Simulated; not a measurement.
**B$_{2}$SiH$_{5}$F: single-point calculation**

- system: B$_{2}$SiH$_{5}$F
- method: RKS r2SCAN-D4/def2-TZVPP

The geometry comes from this level: PBE0-D4/def2-TZVP.

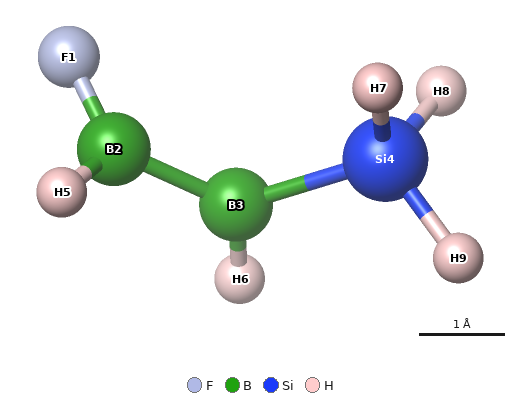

Figure 1. The input geometry (ball-and-stick view, seen at a tilt; atoms are numbered from 1 in the order of the input). Bond lengths as drawn: B–B 1.66 Å, B–F 1.33 Å, B–H 1.20 to 1.21 Å, B–Si 2.01 Å and H–Si 1.49 Å.

### Input
```yaml
crystal:
  periodic: [false, false, false]
  atoms:
    - {symbol: F, position_ang: [-0.568491, 2.416453, -1.012079]}
    - {symbol: B, position_ang: [-0.510502, 1.702528, 0.106178]}
    - {symbol: B, position_ang: [-0.762995, 0.061009, 0.184334]}
    - {symbol: Si, position_ang: [0.700424, -1.297102, -0.072901]}
    - {symbol: H, position_ang: [-0.220970, 2.309951, 1.112191]}
    - {symbol: H, position_ang: [-1.843530, -0.386351, 0.450331]}
    - {symbol: H, position_ang: [2.077113, -0.734004, -0.079277]}
    - {symbol: H, position_ang: [0.436667, -1.892105, -1.417463]}
    - {symbol: H, position_ang: [0.637714, -2.387569, 0.938893]}
basis:
  gaussian: {orbitals: def2-TZVPP}
hamiltonian: {xc: r2scan, dispersion: d4}
```

Run as:
```bash
dft run in.yaml --threads 2 --pin off --events-out ev --progress --plain --max-ram 4352MiB
```

### Log
```
Functional definition: r2SCAN
  name "r2SCAN"
  cite "Furness, Kaplan, Ning, Perdew & Sun, J. Phys. Chem. Lett. 11, 8208 (2020) doi:10.1021/acs.jpclett.0c02405"
  cite "Furness, Kaplan, Ning, Perdew & Sun, J. Phys. Chem. Lett. 11, 9248 (2020) doi:10.1021/acs.jpclett.0c03077"
  parent r2scan
  parameter k0 = 0.174
  parameter k1 = 0.065
  parameter a1 = 4.9479
  exchange = r2scan_x(k0 = k0, k1 = k1, a1 = a1)
  correlation = r2scan_c
1077 factors; their error is unknown
mean field evaluation 1: about -12024.9213 eV, gradient 3.2e1 eV
mean field evaluation 2: about -12024.9535 eV, gradient 3.7e1 eV
mean field evaluation 4: about -12027.2825 eV, gradient 2.2e0 eV
mean field evaluation 8: about -12027.2684 eV, gradient 4.5e-2 eV
mean field -12027.26840479 eV, -441.9939615007 hartree, gradient 6.2e-5 eV, S^2 0.000000; 0 other end points of the search recorded, 0 dependent functions left out
reference -12027.26841934 eV, -441.9939620354 hartree; 19, 19 occupied and 186, 186 virtual orbitals, 1077 factors
Total energy: -12027.30311490 eV, -441.9952370738 hartree
```

### Results in brief

- outcome: converged
- total energy: −12027.3031 eV
- mean-field energy: −12027.2684 eV
- dispersion energy: −0.0347 eV
- SCF solution under orbital rotations: stable
- hardware: 2 threads of Arm Neoverse V1, 23 GiB of memory available, shared host
- wall time: 3.8 s (CPU time 7.1 s)
- peak memory: 0.23 GiB
